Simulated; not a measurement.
Single-point calculation, with input and output: RbZn4As3

RbZn4As3 (8 atoms in the cell), computed with DFT, PBE, plane waves, PAW, no spin polarisation.

The structure derives from an entry of the Crystallography Open Database. Figures and captions count atoms from 1; the log counts them from 0 in places.

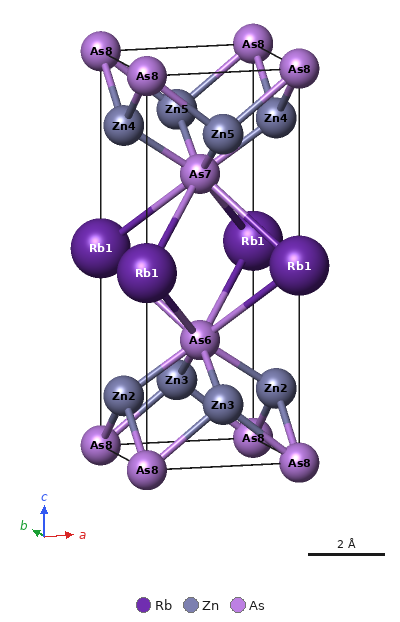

The structure as given in the input (ball-and-stick view of the cell of the calculation, seen slightly off an axis; atoms are numbered from 1 in the order of the input).

**Summary**

- outcome: converged
- space group (tolerance 0.01 Å): P4/mmm (123)
- electrons treated: 102
- free energy: −31114.2412 eV
- Fermi energy: 7.919 eV
- gap on the k-point mesh: none (metallic)
- pressure: 0.01 GPa
- largest force (length of the vector): 0.001 eV/Å
- hardware: 1 thread of Arm Neoverse V1, 24 GiB of memory available, shared host
- wall time: 43 s
- peak memory: 0.75 GiB

**Notes**

Settings chosen away from the usual ones: scf.convergence.dr2_threshold set to 1e-08. Warnings of the run: the SCF threshold is looser than advised for the printed stress.

**The input**
```yaml
crystal:
  lattice:
    - [4.2024044872, 0.0, 0.0]
    - [0.0, 4.2024044872, 0.0]
    - [0.0, 0.0, 10.5406652998]
  atoms:
    - { symbol: Rb, position: [0.0, 0.0, 0.5] }
    - { symbol: Zn, position: [0.0, 0.5, 0.1569303834] }
    - { symbol: Zn, position: [0.5, 0.0, 0.1569303834] }
    - { symbol: Zn, position: [0.0, 0.5, 0.8430696166] }
    - { symbol: Zn, position: [0.5, 0.0, 0.8430696166] }
    - { symbol: As, position: [0.5, 0.5, 0.2891603759] }
    - { symbol: As, position: [0.5, 0.5, 0.7108396241] }
    - { symbol: As, position: [0.0, 0.0, 0.0] }
basis:
  ecutwfc: 420
kpoints:
  mp_grid: { grid: [10, 10, 4] }
hamiltonian:
  xc: pbe
scf:
  occupations: { method: gaussian, width: 0.1 }
  convergence: { dr2_threshold: 1.0e-08 }
output:
  forces: true
  eigenvalues: true
  stress: true
```

Launched with:
```bash
dft run input.yaml --threads 1 --pin off --max-ram 2560MiB --backend cpu --events-out ev --progress --plain --runs-dir out
```

**The program's output**
```
Warning: output.stress: scf.convergence.dr2_threshold = 1e-8 eV is looser than the 8e-10 eV advised for a printed stress (1e-10 eV for each atom of the cell: 8). What an SCF threshold leaves in a stress goes as its square root, and in the free energy as the threshold itself, and one threshold admits the most on a small cell: of the crystals measured, under no hybrid functional and no lock of the moments, on runs that ended without the residual-converged pass, on stresses that held no estimate of that error, the worst erred by over 100 MPa in a component at 1e-7 eV an atom and by under 5 at 1e-10. Set scf.convergence.dr2_threshold to 8e-10 eV or tighter. The threshold is an SCF's pass mark: one that does not reach it within its budget of iterations ends unconverged, or closes short of it on a stop that the run arms, and scf.convergence.dr2_threshold's page says what that costs each kind of run
Engine: dft, aarch64-unknown-linux-gnu
Pseudopotentials: kind: paw
Pseudopotential: Rb, paw, valence charge 9, recommended cutoff 420 eV (normal), Rb.paw
Pseudopotential: Zn, paw, valence charge 12, recommended cutoff 420 eV (normal), Zn.paw
Pseudopotential: As, paw, valence charge 15, recommended cutoff 420 eV (normal), As.paw
Functional definition: PBE
  parameter kappa = 0.804
  parameter beta = 0.06672455060314922
  exchange = pbe_x(kappa = kappa, mu = beta*pi^2/3)
  correlation = pbe_c(beta = beta)
Crystal: 8 atoms, lattice volume = 186.150 Å³
Basis set: ecut = 420 eV, 3615 PW (Γ), exchange–correlation on 60×60×144 points (8 copies of the dense FFT grid, shifted against one another)
Bands: 62, of which v1, the nominal top of the filled ones, is band 51 counted from 1 (50 counted from 0)
Symmetry: 16 space group operations
Space group: P4/mmm (ITA 123), of the structure as read, at distance tolerance 5.7e-5 Å
k-points: 63 of 400
Non-local potential: Rb, projectors of the file, l = 0: 3, l = 1: 2, l = 2: 2
Non-local potential: Zn, projectors of the file, l = 0: 2, l = 1: 2, l = 2: 3, l = 3: 1
Non-local potential: As, projectors of the file, l = 0: 2, l = 1: 2, l = 2: 3, l = 3: 1
PAW form: soft (Blöchl's): semilocal exchange-correlation on the pseudo side does not see the compensation charge
PAW one-centre angular grid: Rb, 110 points (default); XC on 64 Gauss nodes
PAW one-centre angular grid: Zn, 590 points (default); XC on 64 Gauss nodes
PAW one-centre angular grid: As, 590 points (default); XC on 64 Gauss nodes
Initial density: superposition of atomic densities (neutral atoms: chi_scale 0, normalization atom), corrected by the library's trained network
Initial wavefunctions: pseudopotential atomic-orbital guess
Functional: x = pbe(κ = 0.804, μ = 0.2195149727645171), c = pbe(β = 0.06672455060314922)
SCF iter   1: F=—  HF=-31114.244824 eV  |F-HF|=—  |Δ(HF+E_count)|=         —  Δρ=2.06e-3  dr2=2.09e-2  ethr=1.77e-3  ⟨swp⟩=7.8  Hψ=16908  notcnv=0  defer=10
preconditioner: auto → LDOS  [insulator: Δε(μ)=0.360 eV  Ē_g=10.479 eV  σ=0.100 eV  W_gap=0.75  n_scr=56 (ndim 8)  ℏωp=22.8 eV  f_vac=0.081  D(μ)=0.46/eV (n_scr^D=2)  ε∞_Penn≈5.7  β→1.0]
SCF iter   2: F=—  HF=-31114.253246 eV  |F-HF|=—  |Δ(HF+E_count)|=   8.42e-3  Δρ=1.78e-3  dr2=7.66e-2  ethr=2.05e-5  ⟨swp⟩=2.1  Hψ=7037  notcnv=0  defer=238
SCF iter   3: F=—  HF=-31114.242825 eV  |F-HF|=—  |Δ(HF+E_count)|=   1.04e-2  Δρ=7.70e-4  dr2=9.71e-3  ethr=2.05e-5  ⟨swp⟩=2.1  Hψ=5957  notcnv=0  defer=238
SCF iter   4: F=—  HF=-31114.241147 eV  |F-HF|=—  |Δ(HF+E_count)|=   1.68e-3  Δρ=1.71e-4  dr2=1.27e-4  ethr=9.52e-6  ⟨swp⟩=2.0  Hψ=4157  notcnv=0  defer=169
automatic band count: iteration 4 solves 61 bands in place of 62: the levels show a gap, and the empty bands left out lie too high to hold charge; the band table lists the bands solved (type scf.n_extra_bands for more)
SCF iter   5: F=—  HF=-31114.241127 eV  |F-HF|=—  |Δ(HF+E_count)|=   2.01e-5  Δρ=1.09e-4  dr2=1.58e-5  ethr=1.24e-7  ⟨swp⟩=2.0  Hψ=5536  notcnv=0  defer=167
SCF iter   6: F=—  HF=-31114.241170 eV  |F-HF|=—  |Δ(HF+E_count)|=   4.33e-5  Δρ=1.43e-5  dr2=3.12e-7  ethr=1.55e-8  ⟨swp⟩=2.0  Hψ=5429  notcnv=0  defer=163
SCF iter   7: F=—  HF=-31114.241174 eV  |F-HF|=—  |Δ(HF+E_count)|=   3.79e-6  Δρ=3.64e-6  dr2=2.65e-8  ethr=3.06e-10  ⟨swp⟩=2.0  Hψ=7045  notcnv=0  defer=88
SCF iter   8: F=-31114.241174 eV  HF=-31114.241174 eV  |F-HF|=1.46e-9  |Δ(HF+E_count)|=   1.83e-8  Δρ=1.02e-6  dr2=1.39e-9  ethr=9.80e-12  ⟨swp⟩=10.0  Hψ=18045  notcnv=0
SCF 1 converged in 8 iterations: F = -31114.241174 eV  dr2 = 1.39e-9
  greatest PAW one-centre occupation: 0.999 electrons in one spin orbital (limit 2), on the As atom at site 7 (counted from 0), in its partial waves of l = 2
SCF converged after 8 iterations
Free energy (F): -31114.241174 eV
Harris-Foulkes:  -31114.241174 eV  (|F-HF|=1.46e-9)
Internal energy: -31114.238883 eV  (E = F + TS)
E sigma→0 (E₀):  -31114.240028 eV
Entropy (-TS):   -0.002291 eV (-0.286 meV/atom)
Fermi energy:    7.918599 eV
--- Per-component energies (eV) ---
  E_band       = -778.820503
  E_kinetic    = 1025.109934
  E_local      = -16552.338381  (includes V_loc(G=0)·N_el)
  E_nonlocal   = 614.846284
  E_hartree    = 7820.919006
  E_xc         = -916.780389
  E_vxc        = -582.184875  (∫ρ·V_xc dr)
  E_paw        = -15433.487332  (= ΣΔE_a)
  E_vpaw       = -926.088813  (= ΣTr[D̂ρ^β])
  E_aug_tail   = -0.001411  (compensation charges beyond the density's cutoff)
  E_ewald      = -7672.506595
  E_smearing   = -0.002291  (= −TS)
  E_closure    = -0.000000  (closes the sum)
  Σ components = -31114.241174   (vs F -31114.241174, Δ=0.00e0)
--- Forces (eV/Å), atoms counted from 1 ---
  atom   1  Rb    -0.00000000     0.00000000     0.00000000
  atom   2  Zn    -0.00000000     0.00000000     0.00133455
  atom   3  Zn    -0.00000000     0.00000000     0.00133455
  atom   4  Zn     0.00000000     0.00000000    -0.00133455
  atom   5  Zn     0.00000000     0.00000000    -0.00133455
  atom   6  As     0.00000000     0.00000000    -0.00070678
  atom   7  As    -0.00000000     0.00000000     0.00070678
  atom   8  As    -0.00000000    -0.00000000    -0.00000000
  max |Σ_I F_I| component: 2.17e-19 eV/Å
--- Stress (GPa, compression-positive) ---
        0.014826       0.000000      -0.000000
        0.000000       0.014826       0.000000
       -0.000000       0.000000       0.001980
  P = ⅓ Tr σ = 0.0105 GPa (0.105 kbar)
--- Band table (eV; the first three rows and the last of 63) ---
  k-point 0: bands = ["-27.4803", "-27.4803", "-27.4749", "-27.4738", "-27.4665", "-27.0599", "-27.0599", "-27.0525", "-27.0525", "-27.0492", "-27.0492", "-27.0492", "-27.0492", "-27.0394", "-27.0392", "-19.6441", "-4.2862", "-4.0466", "-3.6392", "-3.6392", "-3.0730", "-2.9129", "0.0967", "0.3380", "0.3561", "0.3622", "0.3622", "0.4237", "0.5272", "0.5272", "0.5695", "0.6532", "0.7286", "0.7286", "0.7423", "0.8088", "0.8088", "0.8902", "0.9095", "0.9385", "1.1001", "1.1017", "3.0650", "4.6882", "5.2747", "5.2747", "6.4014", "6.4014", "7.7205", "7.8009", "7.8718", "7.8718", "8.5738", "9.1855", "9.2345", "10.6051", "10.6904", "11.9291", "11.9291", "12.5633", "13.0215"]
  k-point 1: bands = ["-27.4803", "-27.4803", "-27.4749", "-27.4738", "-27.4665", "-27.0599", "-27.0599", "-27.0525", "-27.0525", "-27.0492", "-27.0492", "-27.0492", "-27.0492", "-27.0394", "-27.0392", "-19.6441", "-4.3413", "-3.9285", "-3.6392", "-3.6392", "-3.2645", "-2.7819", "0.0962", "0.3380", "0.3561", "0.3616", "0.3616", "0.4290", "0.5279", "0.5279", "0.5436", "0.6852", "0.7286", "0.7286", "0.7424", "0.8088", "0.8088", "0.8902", "0.9095", "0.9385", "1.1001", "1.1018", "2.9615", "4.9320", "5.2677", "5.2677", "6.4195", "6.4195", "7.1473", "7.8094", "7.8571", "7.8571", "9.1171", "9.2196", "9.3270", "10.3689", "10.9366", "11.9388", "11.9388", "11.9931", "12.5219"]
  k-point 2: bands = ["-27.4803", "-27.4803", "-27.4749", "-27.4738", "-27.4665", "-27.0599", "-27.0599", "-27.0525", "-27.0525", "-27.0492", "-27.0492", "-27.0492", "-27.0492", "-27.0394", "-27.0392", "-19.6441", "-4.3776", "-3.7935", "-3.6392", "-3.6392", "-3.4302", "-2.7124", "0.0958", "0.3380", "0.3560", "0.3611", "0.3611", "0.4353", "0.5242", "0.5286", "0.5286", "0.7101", "0.7286", "0.7286", "0.7425", "0.8088", "0.8088", "0.8901", "0.9095", "0.9384", "1.1001", "1.1018", "2.8714", "5.2209", "5.2609", "5.2609", "6.4376", "6.4376", "6.7061", "7.8183", "7.8421", "7.8421", "9.0565", "9.4609", "9.8623", "10.0229", "11.3347", "11.4446", "11.9488", "11.9488", "11.9618"]
  k-point 62: bands = ["-27.4805", "-27.4805", "-27.4745", "-27.4726", "-27.4668", "-27.0588", "-27.0588", "-27.0528", "-27.0528", "-27.0495", "-27.0495", "-27.0494", "-27.0494", "-27.0390", "-27.0388", "-19.6138", "-3.8894", "-3.8894", "-3.6931", "-3.0888", "-2.5896", "-2.5464", "0.2812", "0.2812", "0.3869", "0.3869", "0.4622", "0.5964", "0.5964", "0.6602", "0.6602", "0.6820", "0.6820", "0.8015", "0.8246", "0.8481", "0.8561", "0.8734", "0.9046", "0.9046", "0.9634", "1.0161", "2.6944", "2.6944", "3.7649", "3.7649", "4.1656", "5.1047", "5.1047", "5.4506", "5.6252", "8.8666", "9.2368", "9.2368", "10.9094", "11.0555", "11.8622", "12.0701", "12.0701", "14.3666", "14.3666"]
```

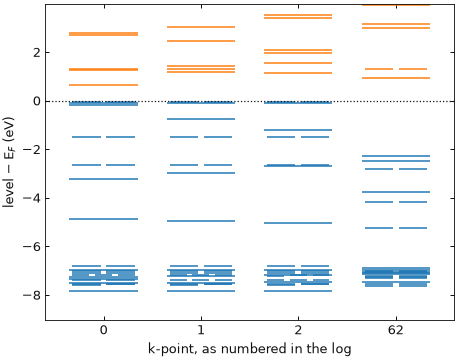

Kohn–Sham levels near the Fermi level (dotted) at the few k-points that the log prints; levels within 0.02 eV of each other stand side by side. The system is metallic on the full mesh.
